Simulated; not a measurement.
## Geometry relaxation, with input and output: SiC (part 1 of 2)

SiC (4 atoms in the cell), computed with DFT, PBE, plane waves, PAW, no spin polarisation.

The structure derives from an entry of the Crystallography Open Database. Figures and captions count atoms from 1; the log counts them from 0 in places.

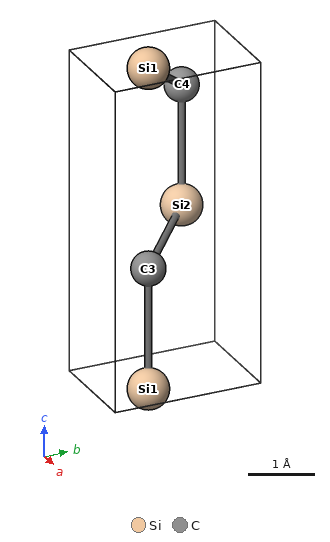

*The structure as given in the input (ball-and-stick view of the cell of the calculation, seen slightly off an axis; atoms are numbered from 1 in the order of the input).*

Near neighbours in the crystal (not all of them lie inside the picture): Si has 4 C at 1.88 to 1.89 Å; C has 4 Si at 1.88 to 1.89 Å.

Results in brief:

- outcome: converged
- space group (tolerance 0.01 Å): P6₃mc (186)
- electrons treated: 16
- free energy: −1772.9942 eV
- Fermi energy: 10.527 eV
- gap on the k-point mesh: 2.27 eV
- pressure: 0.01 GPa
- final volume: 42.46 Å³
- largest force (length of the vector) at the end: under 0.001 eV/Å
- final cell: a = 3.102 Å, b = 3.102 Å, c = 5.094 Å, α = 90.00°, β = 90.00°, γ = 120.00°
- hardware: 1 thread of Intel Xeon @ 2.50GHz (Skylake/Cascade Lake), 176 GiB of memory available, shared host
- wall time: 32 s
- peak memory: 0.37 GiB

These settings are looser than, or depart from, a standard set-up, so the numbers are not reference values for this system. The program warns: the cutoff is below the recommended one.

Input:
```yaml
crystal:
  lattice:
    - [3.076, 0.0, 0.0]
    - [-1.538, 2.663894142, 0.0]
    - [0.0, 0.0, 5.048]
  atoms:
    - { symbol: Si, position: [0.6666666667, 0.3333333333, 0.0] }
    - { symbol: Si, position: [0.3333333333, 0.6666666667, 0.5] }
    - { symbol: C, position: [0.6666666667, 0.3333333333, 0.375] }
    - { symbol: C, position: [0.3333333333, 0.6666666667, 0.875] }
basis:
  ecutwfc: 240.0
kpoints:
  mp_grid: { grid: [12, 12, 6] }
hamiltonian:
  xc: pbe
scf:
  occupations: { method: gaussian, width: 0.02 }
output:
  forces: true
  stress: true
  eigenvalues: true
  write_density: true
  write_potential: true
  elf: true
  volumetric_format: npy
relax:
  adjacent_minimum: "off"
  f_tol: 0.005
  max_steps: 80
  cell: { stress_tol: 0.05 }
```

Launched with:
```bash
dft run input.yaml --threads 1 --pin off --max-ram 2560MiB --backend cpu --events-out ev --progress --plain --runs-dir out
```

The program's output:
```
Warning: basis.ecutwfc = 240 eV is below the records' recommended 420 eV, and the density's cutoff is lower with it unless basis.ecutrho_ratio is high enough to keep the records' density cutoff: compare with a run at a higher cutoff
Engine: dft, x86_64-unknown-linux-gnu
Pseudopotentials: kind: paw
Pseudopotential: Si, paw, valence charge 4, recommended cutoff 420 eV (normal), Si.paw
Pseudopotential: C, paw, valence charge 4, recommended cutoff 420 eV (normal), C.paw
Functional definition: PBE
  parameter kappa = 0.804
  parameter beta = 0.06672455060314922
  exchange = pbe_x(kappa = kappa, mu = beta*pi^2/3)
  correlation = pbe_c(beta = beta)
Crystal: 4 atoms, lattice volume = 41.364 Å³
Basis set: ecut = 240 eV, 337 PW (Γ), exchange–correlation on 32×32×54 points (8 copies of the dense FFT grid, shifted against one another)
Bands: 12, of which v1, the nominal top of the filled ones, is band 8 counted from 1 (7 counted from 0)
Symmetry: 12 space group operations
Space group: P63mc (ITA 186), of the structure as read, at distance tolerance 3.5e-5 Å
k-points: 76 of 864 (time reversal used)
Non-local potential: Si, projectors of the file, l = 0: 2, l = 1: 2, l = 2: 2
Non-local potential: C, projectors of the file, l = 0: 2, l = 1: 2, l = 2: 1
PAW form: soft (Blöchl's): semilocal exchange-correlation on the pseudo side does not see the compensation charge
PAW one-centre angular grid: Si, 110 points (default); XC on 64 Gauss nodes
PAW one-centre angular grid: C, 110 points (default); XC on 64 Gauss nodes
Initial density: superposition of atomic densities (neutral atoms: chi_scale 0, normalization atom), corrected by the library's trained network
Initial wavefunctions: pseudopotential atomic-orbital guess
Functional: x = pbe(κ = 0.804, μ = 0.2195149727645171), c = pbe(β = 0.06672455060314922)
SCF iter   1: F=—  HF=-1772.989580 eV  |F-HF|=—  |Δ(HF+E_count)|=         —  Δρ=2.14e-2  dr2=9.16e-2  ethr=1.77e-3  ⟨swp⟩=6.0  Hψ=6030  notcnv=0
preconditioner: auto → none  [insulator: Δε(μ)=2.062 eV  Ē_g=11.898 eV  σ=0.020 eV  W_gap=1.00  n_scr=2 (ndim 8)  ℏωp=23.1 eV  f_vac=0.000  D(μ)=0.00/eV (n_scr^D=0)  ε∞_Penn≈4.8]
SCF iter   2: F=—  HF=-1772.976018 eV  |F-HF|=—  |Δ(HF+E_count)|=   1.36e-2  Δρ=8.56e-3  dr2=8.97e-3  ethr=5.72e-4  ⟨swp⟩=2.6  Hψ=2334  notcnv=0
SCF iter   3: F=—  HF=-1772.978250 eV  |F-HF|=—  |Δ(HF+E_count)|=   2.23e-3  Δρ=4.37e-3  dr2=1.51e-3  ethr=5.61e-5  ⟨swp⟩=3.0  Hψ=1772  notcnv=0
SCF iter   4: F=—  HF=-1772.979492 eV  |F-HF|=—  |Δ(HF+E_count)|=   1.24e-3  Δρ=1.27e-3  dr2=1.28e-4  ethr=9.46e-6  ⟨swp⟩=1.1  Hψ=986  notcnv=0
SCF iter   5: F=—  HF=-1772.979614 eV  |F-HF|=—  |Δ(HF+E_count)|=   1.23e-4  Δρ=1.82e-4  dr2=2.45e-6  ethr=8.03e-7  ⟨swp⟩=2.0  Hψ=1520  notcnv=0
SCF iter   6: F=—  HF=-1772.979516 eV  |F-HF|=—  |Δ(HF+E_count)|=   9.81e-5  Δρ=1.97e-5  dr2=6.23e-8  ethr=6.25e-10  ⟨swp⟩=6.1  Hψ=5592  notcnv=0
SCF iter   7: F=-1772.979516 eV  HF=-1772.979516 eV  |F-HF|=1.52e-9  |Δ(HF+E_count)|=   1.77e-9  Δρ=5.09e-6  dr2=5.88e-9  ethr=3.89e-10  ⟨swp⟩=5.0  Hψ=4883  notcnv=0
SCF 1 converged in 7 iterations: F = -1772.979516 eV  dr2 = 5.88e-9
  greatest PAW one-centre occupation: 0.642 electrons in one spin orbital (limit 2), on the C atom at site 3 (counted from 0), in its partial waves of l = 0
relax step   1: F+E_penalty+E_count = -1772.97951634 eV  Δ(F+E_penalty+E_count) = +0.000e0 eV  max|allowed force component| = 5.739e-2 eV/Å  Δτ_max = 0.0000 Å  P = +5.577 GPa  Ω = 41.364 Å³  (7 SCF iters, dr2 threshold 1.00e-7 eV, accepted)
Crystal: 4 atoms, lattice volume = 41.922 Å³
Initial density: handed on by an earlier stage of this run
Initial wavefunctions: those handed on with the density
iter 1 solved again at ethr=4.28e-5 eV; its pass at ethr=3.10e-3 eV (dr2=6.86e-3 eV) is discarded
SCF iter   1: F=—  HF=-1772.929293 eV  |F-HF|=—  |Δ(HF+E_count)|=         —  Δρ=3.62e-3  dr2=6.64e-3  ethr=4.28e-5  ⟨swp⟩=1.7  Hψ=5609  notcnv=0
preconditioner: auto → none  [insulator: Δε(μ)=2.195 eV  Ē_g=11.836 eV  σ=0.020 eV  W_gap=1.00  n_scr=2 (ndim 8)  ℏωp=22.9 eV  f_vac=0.000  D(μ)=0.00/eV (n_scr^D=0)  ε∞_Penn≈4.8]
SCF iter   2: F=—  HF=-1772.927267 eV  |F-HF|=—  |Δ(HF+E_count)|=   2.03e-3  Δρ=8.12e-4  dr2=2.29e-4  ethr=4.15e-5  ⟨swp⟩=2.0  Hψ=1797  notcnv=0
SCF iter   3: F=—  HF=-1772.927157 eV  |F-HF|=—  |Δ(HF+E_count)|=   1.09e-4  Δρ=2.63e-4  dr2=2.16e-5  ethr=1.43e-6  ⟨swp⟩=2.0  Hψ=1386  notcnv=0
SCF iter   4: F=-1772.927161 eV  HF=-1772.927161 eV  |F-HF|=3.37e-7  |Δ(HF+E_count)|=   3.22e-6  Δρ=4.25e-5  dr2=3.88e-7  ethr=2.50e-9  ⟨swp⟩=6.5  Hψ=5898  notcnv=0
SCF 2 converged in 4 iterations: F = -1772.927161 eV  dr2 = 3.88e-7
  greatest PAW one-centre occupation: 0.641 electrons in one spin orbital (limit 2), on the C atom at site 3 (counted from 0), in its partial waves of l = 0
relax step   2: F+E_penalty+E_count = -1772.92716092 eV  Δ(F+E_penalty+E_count) = +5.236e-2 eV  max|allowed force component| = 3.247e-2 eV/Å  Δτ_max = 0.0007 Å  P = +2.110 GPa  Ω = 41.922 Å³  energy of the carried Pulay correction = -6.579e-2 eV  (4 SCF iters, dr2 threshold 4.00e-7 eV, accepted)
Crystal: 4 atoms, lattice volume = 42.270 Å³
Basis set: ecut = 240 eV, 361 PW (Γ), exchange–correlation on 32×32×54 points (8 copies of the dense FFT grid, shifted against one another)
iter 1 solved again at ethr=1.65e-5 eV; its pass at ethr=3.10e-3 eV (dr2=2.64e-3 eV) is discarded
SCF iter   1: F=—  HF=-1772.889696 eV  |F-HF|=—  |Δ(HF+E_count)|=         —  Δρ=2.23e-3  dr2=2.55e-3  ethr=1.65e-5  ⟨swp⟩=1.1  Hψ=5533  notcnv=0
preconditioner: auto → none  [insulator: Δε(μ)=2.230 eV  Ē_g=11.785 eV  σ=0.020 eV  W_gap=1.00  n_scr=2 (ndim 8)  ℏωp=22.8 eV  f_vac=0.000  D(μ)=0.00/eV (n_scr^D=0)  ε∞_Penn≈4.8]
SCF iter   2: F=—  HF=-1772.888928 eV  |F-HF|=—  |Δ(HF+E_count)|=   7.68e-4  Δρ=5.24e-4  dr2=9.46e-5  ethr=1.59e-5  ⟨swp⟩=2.0  Hψ=1767  notcnv=0
SCF iter   3: F=—  HF=-1772.888882 eV  |F-HF|=—  |Δ(HF+E_count)|=   4.58e-5  Δρ=1.75e-4  dr2=9.38e-6  ethr=5.91e-7  ⟨swp⟩=2.0  Hψ=1383  notcnv=0
SCF iter   4: F=-1772.888884 eV  HF=-1772.888884 eV  |F-HF|=1.74e-7  |Δ(HF+E_count)|=   2.01e-6  Δρ=3.12e-5  dr2=2.16e-7  ethr=2.50e-9  ⟨swp⟩=6.2  Hψ=5727  notcnv=0
SCF 3 converged in 4 iterations: F = -1772.888884 eV  dr2 = 2.16e-7
  greatest PAW one-centre occupation: 0.640 electrons in one spin orbital (limit 2), on the C atom at site 3 (counted from 0), in its partial waves of l = 0
relax step   3: F+E_penalty+E_count = -1772.88888434 eV  Δ(F+E_penalty+E_count) = +3.828e-2 eV  max|allowed force component| = 1.279e-2 eV/Å  Δτ_max = 0.0003 Å  P = +0.052 GPa  Ω = 42.270 Å³  energy of the carried Pulay correction = -1.065e-1 eV  (4 SCF iters, dr2 threshold 4.00e-7 eV, accepted)
Crystal: 4 atoms, lattice volume = 42.271 Å³
iter 1 solved again at ethr=3.32e-8 eV; its pass at ethr=3.10e-3 eV (dr2=5.31e-6 eV) is discarded
SCF iter   1: F=—  HF=-1772.888870 eV  |F-HF|=—  |Δ(HF+E_count)|=         —  Δρ=1.24e-4  dr2=5.42e-6  ethr=3.32e-8  ⟨swp⟩=2.9  Hψ=5983  notcnv=0
preconditioner: auto → none  [insulator: Δε(μ)=2.269 eV  Ē_g=11.797 eV  σ=0.020 eV  W_gap=1.00  n_scr=2 (ndim 8)  ℏωp=22.8 eV  f_vac=0.000  D(μ)=0.00/eV (n_scr^D=0)  ε∞_Penn≈4.8]
SCF iter   2: F=—  HF=-1772.888849 eV  |F-HF|=—  |Δ(HF+E_count)|=   2.12e-5  Δρ=5.13e-5  dr2=6.83e-7  ethr=3.32e-8  ⟨swp⟩=2.5  Hψ=1482  notcnv=0
SCF iter   3: F=—  HF=-1772.888849 eV  |F-HF|=—  |Δ(HF+E_count)|=   2.65e-8  Δρ=1.60e-5  dr2=7.21e-8  ethr=4.27e-9  ⟨swp⟩=2.4  Hψ=1456  notcnv=0
SCF iter   4: F=-1772.888849 eV  HF=-1772.888849 eV  |F-HF|=1.21e-9  |Δ(HF+E_count)|=   7.23e-9  Δρ=4.86e-6  dr2=5.09e-9  ethr=8.00e-11  ⟨swp⟩=7.1  Hψ=4685  notcnv=0
SCF 4 converged in 4 iterations: F = -1772.888849 eV  dr2 = 5.09e-9
relax step   4: F+E_penalty+E_count = -1772.88884861 eV  Δ(F+E_penalty+E_count) = +3.573e-5 eV  max|allowed force component| = 9.408e-3 eV/Å  Δτ_max = 0.0007 Å  P = +0.052 GPa  Ω = 42.271 Å³  energy of the carried Pulay correction = -1.065e-1 eV  (4 SCF iters, dr2 threshold 1.28e-8 eV, accepted)
Crystal: 4 atoms, lattice volume = 42.279 Å³
iter 1 solved again at ethr=1.72e-8 eV; its pass at ethr=3.10e-3 eV (dr2=2.76e-6 eV) is discarded
SCF iter   1: F=—  HF=-1772.887858 eV  |F-HF|=—  |Δ(HF+E_count)|=         —  Δρ=7.85e-5  dr2=2.78e-6  ethr=1.72e-8  ⟨swp⟩=1.4  Hψ=5566  notcnv=0
preconditioner: auto → none  [insulator: Δε(μ)=2.263 eV  Ē_g=11.795 eV  σ=0.020 eV  W_gap=1.00  n_scr=2 (ndim 8)  ℏωp=22.8 eV  f_vac=0.000  D(μ)=0.00/eV (n_scr^D=0)  ε∞_Penn≈4.8]
SCF iter   2: F=—  HF=-1772.887837 eV  |F-HF|=—  |Δ(HF+E_count)|=   2.12e-5  Δρ=1.73e-5  dr2=6.91e-8  ethr=1.72e-8  ⟨swp⟩=2.0  Hψ=1471  notcnv=0
SCF iter   3: F=—  HF=-1772.887837 eV  |F-HF|=—  |Δ(HF+E_count)|=   2.32e-9  Δρ=6.76e-6  dr2=7.81e-9  ethr=4.72e-11  ⟨swp⟩=7.1  Hψ=4618  notcnv=0
SCF iter   4: F=-1772.887837 eV  HF=-1772.887837 eV  |F-HF|=2.95e-10  |Δ(HF+E_count)|=   4.06e-9  Δρ=1.78e-6  dr2=5.17e-10  ethr=4.72e-11  ⟨swp⟩=6.2  Hψ=4299  notcnv=0
SCF 5 converged in 4 iterations: F = -1772.887837 eV  dr2 = 5.17e-10
relax step   5: F+E_penalty+E_count = -1772.88783694 eV  Δ(F+E_penalty+E_count) = +1.012e-3 eV  max|allowed force component| = 1.492e-4 eV/Å  Δτ_max = 0.0003 Å  P = +0.001 GPa  Ω = 42.279 Å³  energy of the carried Pulay correction = -1.075e-1 eV  (4 SCF iters, dr2 threshold 7.56e-9 eV, accepted)
Initial wavefunctions: pseudopotential atomic-orbital guess (no wavefunctions were taken with the density)
iter 1 solved again at ethr=1.87e-6 eV; its pass at ethr=3.10e-3 eV (dr2=2.99e-4 eV) is discarded
SCF iter   1: F=—  HF=-1772.991831 eV  |F-HF|=—  |Δ(HF+E_count)|=         —  Δρ=1.26e-3  dr2=3.51e-4  ethr=1.87e-6  ⟨swp⟩=2.2  Hψ=7922  notcnv=0
preconditioner: auto → none  [insulator: Δε(μ)=2.274 eV  Ē_g=11.797 eV  σ=0.020 eV  W_gap=1.00  n_scr=2 (ndim 8)  ℏωp=22.8 eV  f_vac=0.000  D(μ)=0.00/eV (n_scr^D=0)  ε∞_Penn≈4.7]
SCF iter   2: F=—  HF=-1772.991773 eV  |F-HF|=—  |Δ(HF+E_count)|=   5.78e-5  Δρ=4.79e-4  dr2=3.40e-5  ethr=1.87e-6  ⟨swp⟩=2.0  Hψ=1508  notcnv=0
SCF iter   3: F=—  HF=-1772.991767 eV  |F-HF|=—  |Δ(HF+E_count)|=   6.11e-6  Δρ=2.50e-4  dr2=6.08e-6  ethr=2.13e-7  ⟨swp⟩=2.0  Hψ=1441  notcnv=0
SCF iter   4: F=—  HF=-1772.991774 eV  |F-HF|=—  |Δ(HF+E_count)|=   7.30e-6  Δρ=6.11e-5  dr2=3.47e-7  ethr=3.80e-8  ⟨swp⟩=2.0  Hψ=1485  notcnv=0
SCF iter   5: F=—  HF=-1772.991774 eV  |F-HF|=—  |Δ(HF+E_count)|=   3.42e-7  Δρ=8.27e-6  dr2=6.24e-9  ethr=2.17e-9  ⟨swp⟩=2.0  Hψ=1520  notcnv=0
SCF iter   6: F=—  HF=-1772.991774 eV  |F-HF|=—  |Δ(HF+E_count)|=   7.76e-9  Δρ=6.16e-7  dr2=4.73e-11  ethr=3.90e-11  ⟨swp⟩=2.3  Hψ=1542  notcnv=0
SCF iter   7: F=-1772.991774 eV  HF=-1772.991774 eV  |F-HF|=4.55e-13  |Δ(HF+E_count)|=  5.57e-11  Δρ=4.14e-8  dr2=4.76e-13  ethr=1.00e-12  ⟨swp⟩=5.2  Hψ=3686  notcnv=0
SCF 6 converged in 7 iterations: F = -1772.991774 eV  dr2 = 4.76e-13
relax step   6: F+E_penalty+E_count = -1772.99177367 eV  Δ(F+E_penalty+E_count) = -1.039e-1 eV  max|allowed force component| = 1.084e-3 eV/Å  Δτ_max = 0.0000 Å  P = +0.867 GPa  Ω = 42.279 Å³  stress off target by 8.87e-1 GPa  SCF on the basis re-selected at this cell (its energy is not comparable with the rows above)  (7 SCF iters)
basis re-selected at this cell: Δ(F+E_penalty+E_count) = -1.039e-1 eV, ΔP = +0.866 GPa vs the last step (what re-selecting the basis moved, of the pressure what is left beyond the Pulay correction that the steps carried, after the strain that the cell walked since its last selection, with what the two solves' SCF thresholds leave and, on support functions, any second-order correction that the steps lacked; it is no measure of the basis error at this ecutwfc). This SCF's stress stands 8.87e-1 GPa from its target on what of the cell is left free (relax.cell.stress_tol is 5.00e-2 GPa) and its largest allowed force component is 1.08e-3 eV/Å (relax.f_tol is 5.00e-3 eV/Å): not within both, so this SCF does not close the relaxation
Crystal: 4 atoms, lattice volume = 42.428 Å³
Basis set: ecut = 240 eV, 373 PW (Γ), exchange–correlation on 32×32×54 points (8 copies of the dense FFT grid, shifted against one another)
iter 1 solved again at ethr=2.88e-6 eV; its pass at ethr=3.10e-3 eV (dr2=4.61e-4 eV) is discarded
SCF iter   1: F=—  HF=-1772.975013 eV  |F-HF|=—  |Δ(HF+E_count)|=         —  Δρ=9.29e-4  dr2=4.45e-4  ethr=2.88e-6  ⟨swp⟩=1.0  Hψ=5529  notcnv=0
preconditioner: auto → none  [insulator: Δε(μ)=2.258 eV  Ē_g=11.764 eV  σ=0.020 eV  W_gap=1.00  n_scr=2 (ndim 8)  ℏωp=22.8 eV  f_vac=0.000  D(μ)=0.00/eV (n_scr^D=0)  ε∞_Penn≈4.8]
SCF iter   2: F=—  HF=-1772.974878 eV  |F-HF|=—  |Δ(HF+E_count)|=   1.35e-4  Δρ=2.16e-4  dr2=1.67e-5  ethr=2.78e-6  ⟨swp⟩=2.0  Hψ=1494  notcnv=0
SCF iter   3: F=—  HF=-1772.974874 eV  |F-HF|=—  |Δ(HF+E_count)|=   3.88e-6  Δρ=6.63e-5  dr2=1.42e-6  ethr=1.04e-7  ⟨swp⟩=2.0  Hψ=1426  notcnv=0
SCF iter   4: F=-1772.974875 eV  HF=-1772.974875 eV  |F-HF|=2.65e-8  |Δ(HF+E_count)|=   2.52e-7  Δρ=1.50e-5  dr2=5.28e-8  ethr=2.50e-9  ⟨swp⟩=9.0  Hψ=6874  notcnv=0
SCF 7 converged in 4 iterations: F = -1772.974875 eV  dr2 = 5.28e-8
relax step   7: F+E_penalty+E_count = -1772.97487461 eV  Δ(F+E_penalty+E_count) = +1.690e-2 eV  max|allowed force component| = 1.613e-4 eV/Å  Δτ_max = 0.0000 Å  P = +0.076 GPa  Ω = 42.428 Å³  energy of the carried Pulay correction = -1.734e-2 eV  (4 SCF iters, dr2 threshold 4.00e-7 eV, accepted)
Crystal: 4 atoms, lattice volume = 42.442 Å³
iter 1 solved again at ethr=2.39e-8 eV; its pass at ethr=3.10e-3 eV (dr2=3.82e-6 eV) is discarded
SCF iter   1: F=—  HF=-1772.973235 eV  |F-HF|=—  |Δ(HF+E_count)|=         —  Δρ=8.41e-5  dr2=3.69e-6  ethr=2.39e-8  ⟨swp⟩=1.0  Hψ=5530  notcnv=0
preconditioner: auto → none  [insulator: Δε(μ)=2.269 eV  Ē_g=11.766 eV  σ=0.020 eV  W_gap=1.00  n_scr=2 (ndim 8)  ℏωp=22.8 eV  f_vac=0.000  D(μ)=0.00/eV (n_scr^D=0)  ε∞_Penn≈4.8]
SCF iter   2: F=—  HF=-1772.973236 eV  |F-HF|=—  |Δ(HF+E_count)|=   7.25e-7  Δρ=1.93e-5  dr2=8.94e-8  ethr=2.31e-8  ⟨swp⟩=2.0  Hψ=1508  notcnv=0
SCF iter   3: F=—  HF=-1772.973236 eV  |F-HF|=—  |Δ(HF+E_count)|=   2.23e-8  Δρ=8.65e-6  dr2=1.89e-8  ethr=9.81e-11  ⟨swp⟩=7.0  Hψ=4667  notcnv=0
SCF iter   4: F=-1772.973236 eV  HF=-1772.973236 eV  |F-HF|=3.05e-11  |Δ(HF+E_count)|=   1.42e-8  Δρ=1.47e-6  dr2=5.90e-10  ethr=9.81e-11  ⟨swp⟩=6.9  Hψ=4498  notcnv=0
SCF 8 converged in 4 iterations: F = -1772.973236 eV  dr2 = 5.90e-10
relax step   8: F+E_penalty+E_count = -1772.97323583 eV  Δ(F+E_penalty+E_count) = +1.639e-3 eV  max|allowed force component| = 2.629e-4 eV/Å  Δτ_max = 0.0000 Å  P = +0.003 GPa  Ω = 42.442 Å³  energy of the carried Pulay correction = -1.898e-2 eV  (4 SCF iters, dr2 threshold 1.57e-8 eV, accepted)
iter 1 solved again at ethr=6.19e-8 eV; its pass at ethr=3.10e-3 eV (dr2=9.90e-6 eV) is discarded
```
